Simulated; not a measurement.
# TiCo3: which magnetic order is lowest

Aim: find out whether TiCo3 carries moments, and which collinear order costs least.

Program: an electronic-structure code. Level of theory: PBEsol; plane-wave spin-polarised DFT, collinear, PAW, self-consistent single point; PAW set soft_1. Results are calculated unless marked as measured.

## (1) The starting structure

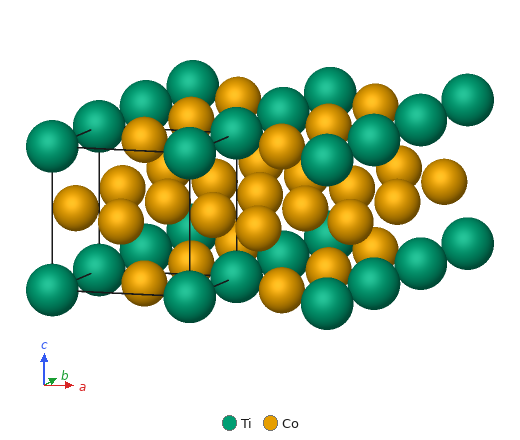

Start, viewed slightly off an axis; titanium teal, cobalt orange. 2×3×1 cells are drawn. Some periodic images of atoms are drawn too.

## (2) Start 1: ferro +++

A self-consistent run from these starting moments shows which magnetic state they lead to.

All moments start parallel, the simplest order.

input.yaml reads:

```yaml
crystal:
  lattice:
    - [3.571, 0.0, 0.0]
    - [0.0, 3.571, 0.0]
    - [0.0, 0.0, 3.571]
  atoms:
    - { symbol: Ti, position: [0.0, 0.0, 0.0] }
    - { symbol: Co, position: [0.0, 0.5, 0.5], spin: 2.0 }
    - { symbol: Co, position: [0.5, 0.0, 0.5], spin: 2.0 }
    - { symbol: Co, position: [0.5, 0.5, 0.0], spin: 2.0 }
magnetization:
  spin_polarized: true
kpoints:
  mp_grid: { grid: [12, 12, 12] }
hamiltonian:
  xc: pbesol
  pseudopotentials: { kind: paw, paw: { folder: soft_1 }, xc_functional: pbe }
scf:
  occupations: { method: fermi_dirac, width: 0.1 }
  lower_state_search: "off"
checkpoint:
  write: ground.run
  compress: false
  write_wavefunctions: false
  write_every: 100000
```

Command:

```
$ dft run input.yaml --threads 4 --pin off --max-ram 8192MiB --backend cpu --events-out ev --progress --plain --runs-dir out
```

Numbers of over 12 decimals in the logs are rounded to 6 here.

The program printed:

```text
Engine: dft, aarch64-unknown-linux-gnu
Pseudopotentials: kind: paw
Pseudopotential: Ti, paw, valence charge 12, recommended cutoff 420 eV (normal), soft_1/Ti.paw
Pseudopotential: Co, paw, valence charge 17, recommended cutoff 420 eV (normal), soft_1/Co.paw
Functional definition: PBEsol
  exchange = pbesol_x
  correlation = pbesol_c
Crystal: 4 atoms, lattice volume = 45.538 Å³
Basis set: ecut = 420 eV, 895 PW (Γ)
Bands: 42, of which v1, the nominal top of the filled ones, is band 32 counted from 1 (31 counted from 0)
Symmetry: 48 space group operations
Space group: Pm-3m (ITA 221), of the structure as read, at distance tolerance 3.6e-5 Å
Magnetic group: BNS 221.92 (UNI 1594), of the structure as read, at distance tolerance 3.6e-5 Å
k-points: 84 of 1728
Non-local potential: Ti, projectors of the file, l = 0: 3, l = 1: 2, l = 2: 3, l = 3: 1
Non-local potential: Co, projectors of the file, l = 0: 3, l = 1: 2, l = 2: 3, l = 3: 1
PAW form: soft (Blöchl's): semilocal exchange-correlation on the pseudo side does not see the compensation charge
PAW frozen core: Ti, regenerated for the run's functional, and the local potential with it (the file was generated under x = pbe(κ = 0.804, μ = 0.219515), c = pbe(β = 0.066725))
PAW frozen core: Co, regenerated for the run's functional, and the local potential with it (the file was generated under x = pbe(κ = 0.804, μ = 0.219515), c = pbe(β = 0.066725))
PAW one-centre angular grid: Ti, 590 points (default); XC on 64 Gauss nodes
PAW one-centre angular grid: Co, 590 points (default); XC on 64 Gauss nodes
Initial density: superposition of atomic densities (chi_scale 0.1, normalization cell)
Starting moments: Σ|m| = 6 μB on 3 of 4 sites
Initial wavefunctions: pseudopotential atomic-orbital guess
Functional: x = pbesol(κ = 0.804, μ = 0.123457), c = pbesol(β = 0.046)
SCF iter   1: F=—  HF=-17754.174674 eV  |F-HF|=—  |Δ(HF+E_count)|=         —  Δρ=9.57e-2 (↑8.50e-2 ↓9.57e-2)  dr2=3.77e0  dr2_m=2.77e0  M=2.865 μB ∫|m|=3.768 μB  β_m=0.30  ethr=3.10e-3  ⟨swp⟩=5.0  Hψ=21686  notcnv=0
preconditioner: auto → Kerker (q_TF=auto, 2.880 Å⁻¹)  [metal: Δε(μ)=0.005 eV  Ē_g=11.443 eV  σ=0.100 eV  W_gap=0.01  n_scr=18 (ndim 8)  ℏωp=33.5 eV  f_vac=0.000  D(μ)=4.03/eV (n_scr^D=56)]
spin=Collinear: Kerker preconditioning applied to the charge; magnetization (m = ρ↑ − ρ↓) channel mixes plain (no charge-response kernel on spin).
SCF iter   2: F=—  HF=-17753.974702 eV  |F-HF|=—  |Δ(HF+E_count)|=   2.00e-1  Δρ=6.32e-2 (↑6.32e-2 ↓5.67e-2)  dr2=9.72e-1  dr2_m=1.32e0  M=2.847 μB ∫|m|=3.865 μB  β_m=0.30  ethr=3.10e-3  ⟨swp⟩=2.0  Hψ=9637  notcnv=0  defer=248
SCF iter   3: F=—  HF=-17753.919617 eV  |F-HF|=—  |Δ(HF+E_count)|=   5.51e-2  Δρ=4.59e-2 (↑3.56e-2 ↓4.59e-2)  dr2=1.17e-1  dr2_m=6.66e-1  M=2.800 μB ∫|m|=3.902 μB  β_m=0.30  ethr=1.54e-3  ⟨swp⟩=2.6  Hψ=11289  notcnv=0  defer=248
SCF iter   4: F=—  HF=-17753.999682 eV  |F-HF|=—  |Δ(HF+E_count)|=   8.01e-2  Δρ=3.12e-2 (↑2.80e-2 ↓3.12e-2)  dr2=2.70e-2  dr2_m=3.51e-1  M=2.762 μB ∫|m|=3.912 μB  β_m=0.30  ethr=1.85e-4  ⟨swp⟩=2.5  Hψ=9652  notcnv=0  defer=156
SCF iter   5: F=—  HF=-17754.060950 eV  |F-HF|=—  |Δ(HF+E_count)|=   6.13e-2  Δρ=2.96e-2 (↑1.96e-2 ↓2.96e-2)  dr2=1.58e-1  dr2_m=2.31e-1  M=2.702 μB ∫|m|=3.808 μB  β_m=0.30  ethr=4.28e-5  ⟨swp⟩=2.6  Hψ=12021  notcnv=0  defer=155
SCF iter   6: F=—  HF=-17754.068501 eV  |F-HF|=—  |Δ(HF+E_count)|=   7.55e-3  Δρ=1.79e-2 (↑1.79e-2 ↓1.64e-2)  dr2=5.06e-3  dr2_m=1.22e-1  M=2.672 μB ∫|m|=3.828 μB  β_m=0.30  ethr=4.28e-5  ⟨swp⟩=2.3  Hψ=12009  notcnv=0  defer=149
SCF iter   7: F=—  HF=-17754.080710 eV  |F-HF|=—  |Δ(HF+E_count)|=   1.22e-2  Δρ=1.39e-2 (↑1.39e-2 ↓1.36e-2)  dr2=4.82e-4  dr2_m=7.85e-2  M=2.633 μB ∫|m|=3.787 μB  β_m=0.30  ethr=8.03e-6  ⟨swp⟩=1.3  Hψ=7395  notcnv=0  defer=146
Mixer restart at iter 7: flushing history
spin-set hold released at iteration 7 (site moments contracting): the magnetisation degrees of freedom join the quasi-Newton model from the next iteration; the mixer history was flushed
SCF iter   8: F=—  HF=-17754.088137 eV  |F-HF|=—  |Δ(HF+E_count)|=   7.43e-3  Δρ=1.12e-2 (↑1.11e-2 ↓1.12e-2)  dr2=2.40e-4  dr2_m=5.21e-2  M=2.599 μB ∫|m|=3.751 μB  β_m=0.51  ethr=7.65e-7  ⟨swp⟩=2.7  Hψ=12035  notcnv=0  defer=146
SCF iter   9: F=—  HF=-17754.101319 eV  |F-HF|=—  |Δ(HF+E_count)|=   1.32e-2  Δρ=6.95e-3 (↑6.95e-3 ↓2.06e-3)  dr2=1.07e-2  dr2_m=7.90e-3  M=2.461 μB ∫|m|=3.588 μB  β_m=0.60  ethr=3.81e-7  ⟨swp⟩=2.4  Hψ=12773  notcnv=0  defer=146
SCF iter  10: F=—  HF=-17754.101921 eV  |F-HF|=—  |Δ(HF+E_count)|=   6.02e-4  Δρ=3.90e-3 (↑1.69e-3 ↓3.90e-3)  dr2=2.47e-3  dr2_m=3.14e-3  M=2.399 μB ∫|m|=3.497 μB  β_m=0.80  ethr=3.81e-7  ⟨swp⟩=2.4  Hψ=13019  notcnv=0  defer=145
SCF iter  11: F=—  HF=-17754.103275 eV  |F-HF|=—  |Δ(HF+E_count)|=   1.35e-3  Δρ=1.99e-3 (↑1.31e-3 ↓1.99e-3)  dr2=2.20e-4  dr2_m=1.12e-3  M=2.338 μB ∫|m|=3.382 μB  β_m=0.90  ethr=3.81e-7  ⟨swp⟩=2.0  Hψ=10844  notcnv=0  defer=145
SCF iter  12: F=—  HF=-17754.104409 eV  |F-HF|=—  |Δ(HF+E_count)|=   1.13e-3  Δρ=7.64e-4 (↑5.68e-4 ↓7.64e-4)  dr2=3.30e-5  dr2_m=1.82e-4  M=2.246 μB ∫|m|=3.207 μB  β_m=0.95  ethr=3.49e-7  ⟨swp⟩=2.1  Hψ=11622  notcnv=0  defer=145
SCF iter  13: F=—  HF=-17754.104580 eV  |F-HF|=—  |Δ(HF+E_count)|=   1.71e-4  Δρ=2.83e-4 (↑2.06e-4 ↓2.83e-4)  dr2=5.92e-6  dr2_m=2.34e-5  M=2.197 μB ∫|m|=3.123 μB  β_m=0.93  ethr=5.23e-8  ⟨swp⟩=2.3  Hψ=11898  notcnv=0  defer=145
SCF iter  14: F=—  HF=-17754.104603 eV  |F-HF|=—  |Δ(HF+E_count)|=   2.26e-5  Δρ=2.57e-4 (↑2.57e-4 ↓6.00e-5)  dr2=2.25e-5  dr2_m=6.93e-6  M=2.178 μB ∫|m|=3.093 μB  β_m=0.95  ethr=9.39e-9  ⟨swp⟩=2.1  Hψ=11453  notcnv=0  defer=145
SCF iter  15: F=—  HF=-17754.104606 eV  |F-HF|=—  |Δ(HF+E_count)|=   3.21e-6  Δρ=3.92e-5 (↑2.57e-5 ↓3.92e-5)  dr2=1.17e-6  dr2_m=8.91e-8  M=2.164 μB ∫|m|=3.071 μB  β_m=0.98  ethr=9.39e-9  ⟨swp⟩=2.1  Hψ=11031  notcnv=0  defer=145
SCF iter  16: F=—  HF=-17754.104606 eV  |F-HF|=—  |Δ(HF+E_count)|=   1.96e-7  Δρ=3.55e-5 (↑3.55e-5 ↓2.80e-5)  dr2=1.54e-6  dr2_m=7.26e-9  M=2.162 μB ∫|m|=3.068 μB  β_m=0.99  ethr=1.85e-9  ⟨swp⟩=1.7  Hψ=7722  notcnv=0  defer=145
SCF iter  17: F=-17754.104606 eV  HF=-17754.104606 eV  |F-HF|=7.08e-9  |Δ(HF+E_count)|=   1.13e-7  Δρ=3.86e-6 (↑1.54e-6 ↓3.86e-6)  dr2=4.86e-9  dr2_m=8.85e-10  M=2.162 μB ∫|m|=3.069 μB  ethr=1.59e-10  ⟨swp⟩=2.0  Hψ=17633  notcnv=0
SCF 1 converged in 17 iterations: F = -17754.104606 eV  dr2 = 4.86e-9
  greatest PAW one-centre occupation: 1.001 electrons in one spin orbital (limit 2), on the Co atom at site 1 (counted from 0), in its partial waves of l = 1
SCF converged after 17 iterations
Magnetization: 2.1621 μB (32.5811 up, 30.4189 down)
Absolute magnetization: 3.0708 μB (∫|ρ↑−ρ↓|, with the PAW one-centre terms)
Spin contamination: 0.1047 ħ² per cell (⟨S²⟩ above its minimum at these occupations)
Per-site moments (μB) at R_I (Å): [(-0.276852, 1.041595), (0.868111, 1.041595), (0.868111, 1.041595), (0.868111, 1.041595)]
Free energy (F): -17754.104606 eV
Harris-Foulkes:  -17754.104606 eV  (|F-HF|=7.08e-9)
Internal energy: -17753.929545 eV  (E = F + TS)
E sigma→0 (E₀):  -17754.017075 eV
Entropy (-TS):   -0.175062 eV (-43.765 meV/atom)
Fermi energy:    18.197692 eV
--- Per-component energies (eV) ---
  E_band       = -837.172985
  E_kinetic    = 1164.488423
  E_local      = -8974.788036  (includes V_loc(G=0)·N_el)
  E_nonlocal   = 1367.840539
  E_hartree    = 3971.250660
  E_xc         = -393.765338
  E_vxc        = -504.907151  (∫ρ·V_xc dr)
  E_paw        = -5632.098653  (= ΣΔE_a)
  E_vpaw       = -1832.305285  (= ΣTr[D̂ρ^β])
  E_aug_tail   = -0.000184  (compensation charges beyond the density's cutoff)
  E_ewald      = -9257.561599
  E_core_change = 0.704643  (= ΣΔE_core)
  E_smearing   = -0.175062  (= −TS)
  E_closure    = -0.000000  (closes the sum)
  Σ components = -17754.104606   (vs F -17754.104606, Δ=0.00e0)
```

Wall time 7.1 s (4 threads of Arm Neoverse V1, shared host); peak memory 0.49 GiB.

Site moment by atom:

```tsv
atom	site moment (μB)
Ti1	-0.277
Co2	0.868
Co3	0.868
Co4	0.868
```

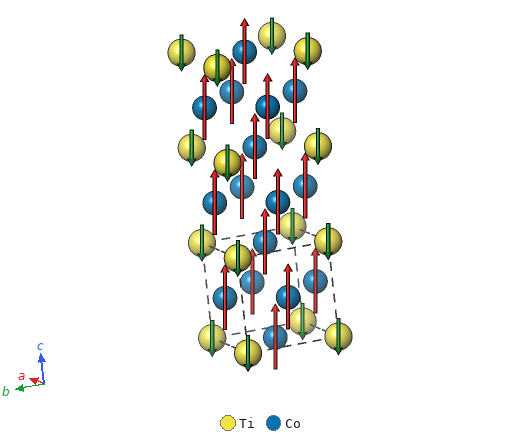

Site moment as arrows, the longest 0.868 μB. Up and down stand for the sign. Arrows give size and sign along the axis of quantisation, drawn up and down the page. Each arrow also spans its atom, so small moments look longer than they are. The two directions have two colours. 1×1×3 cells are drawn. Some periodic images of atoms are drawn too.

The run ends ferrimagnetic, with moments up to 0.868 μB.

## (3) Run 2 (ferri ++−)

Now an order with opposed moments, at the same cutoff and smearing.

Changes to input.yaml since step 2:

```diff
@@ -9,3 +9,3 @@
     - { symbol: Co, position: [0.5, 0.0, 0.5], spin: 2.0 }
-    - { symbol: Co, position: [0.5, 0.5, 0.0], spin: 2.0 }
+    - { symbol: Co, position: [0.5, 0.5, 0.0], spin: -2.0 }
 magnetization:
```

The program printed:

```text
[...]
Crystal: 4 atoms, lattice volume = 45.538 Å³
Basis set: ecut = 420 eV, 895 PW (Γ)
Bands: 42, of which v1, the nominal top of the filled ones, is band 32 counted from 1 (31 counted from 0)
Symmetry: 16 space group operations
[...]
k-points: 196 of 1728
[...]
Starting moments: Σ|m| = 6 μB on 3 of 4 sites
[...]
SCF iter   1: F=—  HF=-17753.946312 eV  |F-HF|=—  |Δ(HF+E_count)|=         —  Δρ=1.03e-1 (↑1.03e-1 ↓8.49e-2)  dr2=3.51e0  dr2_m=3.07e0  M=1.320 μB ∫|m|=3.478 μB  β_m=0.30  ethr=3.10e-3  ⟨swp⟩=5.0  Hψ=51356  notcnv=0
[...]
SCF iter  45: F=-17754.104606 eV  HF=-17754.104606 eV  |F-HF|=7.64e-9  |Δ(HF+E_count)|=   1.09e-8  Δρ=3.75e-6 (↑8.75e-7 ↓3.75e-6)  dr2=8.24e-9  dr2_m=1.01e-9  M=2.162 μB ∫|m|=3.069 μB  ethr=7.57e-11  ⟨swp⟩=1.0  Hψ=40029  notcnv=0
SCF 1 converged in 45 iterations: F = -17754.104606 eV  dr2 = 8.24e-9
[...]
SCF converged after 45 iterations
an eigenvalue changed by more than its tolerance at an iteration that met the thresholds in force, so the SCF went on 1 time: the last check found none over its tolerance
Magnetization: 2.1623 μB (32.5812 up, 30.4188 down)
Absolute magnetization: 3.0711 μB (∫|ρ↑−ρ↓|, with the PAW one-centre terms)
[...]
Per-site moments (μB) at R_I (Å): [(-0.276888, 1.041595), (0.868191, 1.041595), (0.868191, 1.041595), (0.868189, 1.041595)]
Free energy (F): -17754.104606 eV
[...]
Internal energy: -17753.929549 eV  (E = F + TS)
E sigma→0 (E₀):  -17754.017078 eV
Entropy (-TS):   -0.175057 eV (-43.764 meV/atom)
Fermi energy:    18.197718 eV
[...]
```

Wall time 43 s (4 threads); peak memory 0.73 GiB.

Site moment by atom:

```tsv
atom	site moment (μB)
Ti1	-0.277
Co2	0.868
Co3	0.868
Co4	0.868
```

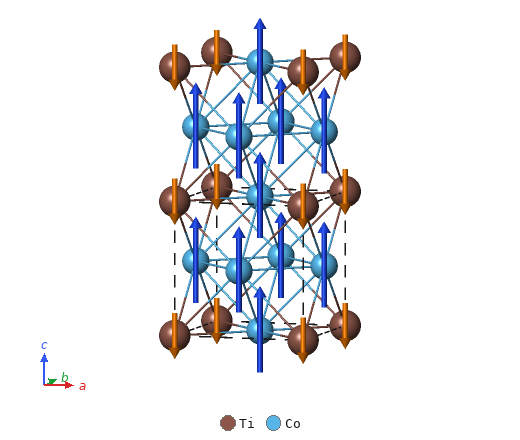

Site moment as arrows, the longest 0.868 μB. Up and down stand for the sign. Arrows give size and sign along the axis of quantisation, drawn up and down the page. Each arrow also spans its atom, so small moments look longer than they are. The two directions have two colours. 1×1×2 cells are drawn. Some periodic images of atoms are drawn too.

The run ends ferrimagnetic, with moments up to 0.868 μB; some typed moments turned over.

## (4) Run 3 (antiferro q=(0,0,1/2) +−−++−)

Wavevectors q are in fractions of the reciprocal vectors of the first cell as typed.

This order needs a doubled cell of 8 atoms.

input.yaml, the sections that differ from step 3:

```yaml
crystal:
  lattice:
    - [3.571, 0.0, 0.0]
    - [0.0, 3.571, 0.0]
    - [0.0, 0.0, 7.142]
  atoms:
    - { symbol: Ti, position: [0.0, 0.0, 0.0] }
    - { symbol: Ti, position: [0.0, 0.0, 0.5] }
    - { symbol: Co, position: [0.0, 0.5, 0.25], spin: 2.0 }
    - { symbol: Co, position: [0.0, 0.5, 0.75], spin: -2.0 }
    - { symbol: Co, position: [0.5, 0.0, 0.25], spin: -2.0 }
    - { symbol: Co, position: [0.5, 0.0, 0.75], spin: 2.0 }
    - { symbol: Co, position: [0.5, 0.5, 0.0], spin: 2.0 }
    - { symbol: Co, position: [0.5, 0.5, 0.5], spin: -2.0 }
kpoints:
  mp_grid: { grid: [12, 12, 6] }
# magnetization, hamiltonian, scf, checkpoint: as in step 3
```

The program printed:

```text
[...]
Crystal: 8 atoms, lattice volume = 91.075 Å³
Basis set: ecut = 420 eV, 1779 PW (Γ)
Bands: 83, of which v1, the nominal top of the filled ones, is band 63 counted from 1 (62 counted from 0)
Symmetry: 8 space group operations
[...]
k-points: 112 of 864 (time reversal used)
[...]
Starting moments: Σ|m| = 12 μB on 6 of 8 sites
[...]
Free energy (F): -35508.185743 eV
[...]
Internal energy: -35507.813840 eV  (E = F + TS)
E sigma→0 (E₀):  -35507.999791 eV
Entropy (-TS):   -0.371903 eV (-46.488 meV/atom)
Fermi energy:    18.093541 eV
[...]
[key lines of the parts left out:]
SCF converged after 30 iterations
Magnetization: 0.0000 μB (63.0000 up, 63.0000 down)
```

It took 66 s on 4 threads; peak memory 1.1 GiB.

The site moment vanishes on all atoms.

The run ends non-magnetic by the rule used here (no moment over 0.15 μB; the largest is 0.000), 2.93 meV an atom above the first run in free energy.

## (5) Start 4: antiferro q=(0,1/2,1/2) +−+−+−

The density is converged from the given moments; the state reached depends on that start.

The cell is doubled to 8 atoms to hold this order.

This run holds the same structure in another cell (b 3.571 → 7.142 Å, c 7.142 → 5.050 Å, α 90.0 → 45.0°).

input.yaml, the sections that differ from step 4:

```yaml
crystal:
  lattice:
    - [3.571, 0.0, 0.0]
    - [0.0, 7.142, 0.0]
    - [0.0, 3.571, 3.571]
  atoms:
    - { symbol: Ti, position: [0.0, 0.0, 0.0] }
    - { symbol: Ti, position: [0.0, 0.5, 0.0] }
    - { symbol: Co, position: [0.0, 0.0, 0.5], spin: 2.0 }
    - { symbol: Co, position: [0.0, 0.5, 0.5], spin: -2.0 }
    - { symbol: Co, position: [0.5, 0.75, 0.5], spin: 2.0 }
    - { symbol: Co, position: [0.5, 0.25, 0.5], spin: -2.0 }
    - { symbol: Co, position: [0.5, 0.25, 0.0], spin: 2.0 }
    - { symbol: Co, position: [0.5, 0.75, 0.0], spin: -2.0 }
kpoints:
  mp_grid: { grid: [12, 6, 12] }
# magnetization, hamiltonian, scf, checkpoint: as in step 4
```

The program printed:

```text
[...]
Crystal: 8 atoms, lattice volume = 91.075 Å³
Basis set: ecut = 420 eV, 1783 PW (Γ)
Bands: 83, of which v1, the nominal top of the filled ones, is band 63 counted from 1 (62 counted from 0)
Symmetry: 4 space group operations
[...]
k-points: 175 of 864 (time reversal used)
[...]
Starting moments: Σ|m| = 12 μB on 6 of 8 sites
[...]
Free energy (F): -35508.185747 eV
[...]
Internal energy: -35507.813843 eV  (E = F + TS)
E sigma→0 (E₀):  -35507.999795 eV
Entropy (-TS):   -0.371904 eV (-46.488 meV/atom)
Fermi energy:    18.093520 eV
[...]
[key lines of the parts left out:]
SCF converged after 26 iterations
Magnetization: 0.0000 μB (63.0000 up, 63.0000 down)
```

Run time: 92 s. Hardware: 4 threads; peak memory 1.5 GiB; 6.1 min of CPU time.

The run ends non-magnetic by the rule used here (no moment over 0.15 μB; the largest is 0.000), 2.93 meV an atom above the first run in free energy.

## (6) Order 5, typed as antiferro q=(1/2,1/2,1/2) +−+−+−

The cell is doubled to 8 atoms to hold this order.

This run holds the same structure in another cell (a 3.571 → 7.142 Å, b 7.142 → 5.050 Å, α 45.0 → 60.0°, β 90.0 → 45.0°, γ 90.0 → 45.0°).

input.yaml, the sections that differ from step 5:

```yaml
crystal:
  lattice:
    - [7.142, 0.0, 0.0]
    - [3.571, 3.571, 0.0]
    - [3.571, 0.0, 3.571]
  atoms:
    - { symbol: Ti, position: [0.0, 0.0, 0.0] }
    - { symbol: Ti, position: [0.5, 0.0, 0.0] }
    - { symbol: Co, position: [0.5, 0.5, 0.5], spin: 2.0 }
    - { symbol: Co, position: [0.0, 0.5, 0.5], spin: -2.0 }
    - { symbol: Co, position: [0.0, 0.0, 0.5], spin: 2.0 }
    - { symbol: Co, position: [0.5, 0.0, 0.5], spin: -2.0 }
    - { symbol: Co, position: [0.0, 0.5, 0.0], spin: 2.0 }
    - { symbol: Co, position: [0.5, 0.5, 0.0], spin: -2.0 }
kpoints:
  mp_grid: { grid: [6, 12, 12] }
# magnetization, hamiltonian, scf, checkpoint: as in step 5
```

The program printed:

```text
[...]
Crystal: 8 atoms, lattice volume = 91.075 Å³
Basis set: ecut = 420 eV, 1807 PW (Γ)
Bands: 83, of which v1, the nominal top of the filled ones, is band 63 counted from 1 (62 counted from 0)
Symmetry: 12 space group operations
[...]
k-points: 98 of 864
[...]
Starting moments: Σ|m| = 12 μB on 6 of 8 sites
[...]
Free energy (F): -35508.185751 eV
[...]
Internal energy: -35507.813848 eV  (E = F + TS)
E sigma→0 (E₀):  -35507.999800 eV
Entropy (-TS):   -0.371904 eV (-46.488 meV/atom)
Fermi energy:    18.093534 eV
[...]
[key lines of the parts left out:]
SCF converged after 22 iterations
Magnetization: 0.0000 μB (63.0000 up, 63.0000 down)
```

Elapsed: 26 s, on 4 threads; peak memory 1.1 GiB.

The run ends non-magnetic by the rule used here (no moment over 0.15 μB; the largest is 0.000), 2.93 meV an atom above the first run in free energy.

## (7) The states side by side

Lowest of the starts tried; no proof of the ground state; «order kept» is no where a typed moment turned over or fell under 0.15 μB. Ranking, by row:

```tsv
typed order	final state	order kept	energy over the lowest (meV an atom)	energy (meV a magnetic atom)	largest moment (μB)	net moment (μB a cell)	atoms
ferro +++	ferrimagnetic	yes	0	0	0.868	2.162	4
ferri ++-	ferrimagnetic	no	0	0	0.868	2.162	4
antiferro q=(1/2,1/2,1/2) +-+-+-	non-magnetic	no	2.933	3.91	0	0	8
antiferro q=(0,1/2,1/2) +-+-+-	non-magnetic	no	2.933	3.911	0	0	8
antiferro q=(0,0,1/2) +--++-	non-magnetic	no	2.934	3.912	0	0	8
```

## (8) Results

- lowest state found: ferrimagnetic (typed ferro +++)
- largest site moment in that state: 0.868 μB
- net moment a cell in that state: 2.16 μB
- next state: non-magnetic, 3.91 meV a magnetic atom higher

What this shows: Of the runs that finished, the ferrimagnetic state from the start «ferro +++» lies lowest, with moments up to 0.868 μB, 3.9 meV a magnetic atom below the next, a non-magnetic state. That difference is the free energy gained by forming the moments at this smearing; at zero width it is larger. 4 of 5 starts lost or turned typed moments, so their energies belong to the state reached, not the one typed. These are free energies at a smearing of 0.1 eV; extrapolated to zero width the step to the next state is 5.73 meV a magnetic atom.

Caveats: Only free energies at a smearing of 0.1 eV are compared; with states at the Fermi level the differences shift at zero width. Only 2 distinct collinear end states were compared; further patterns, canted and longer-period orders are not in the ranking. The cell is a database entry; whether it is the phase that this substance takes at low temperature was not checked, so the results belong to this structure alone. The program's own search for lower states was off in the run that this rests on.

[Logs and program files are shortened in this print: banners, set-up blocks, solver, clock and traceback lines can be left out without a mark of their own.]

[Logs are printed without paths, hosts, clocks, repeated set-up lines and the standing remarks that a program may print on its own settings, such as how far it seeks lower states.]

[Hosts, paths, dates, database ids (printed as entryN), source tags and the programs' standing remarks are cut or masked in the printed files.]

[Where a cell is said to come from a database of computed structures, the database is the Materials Project.]
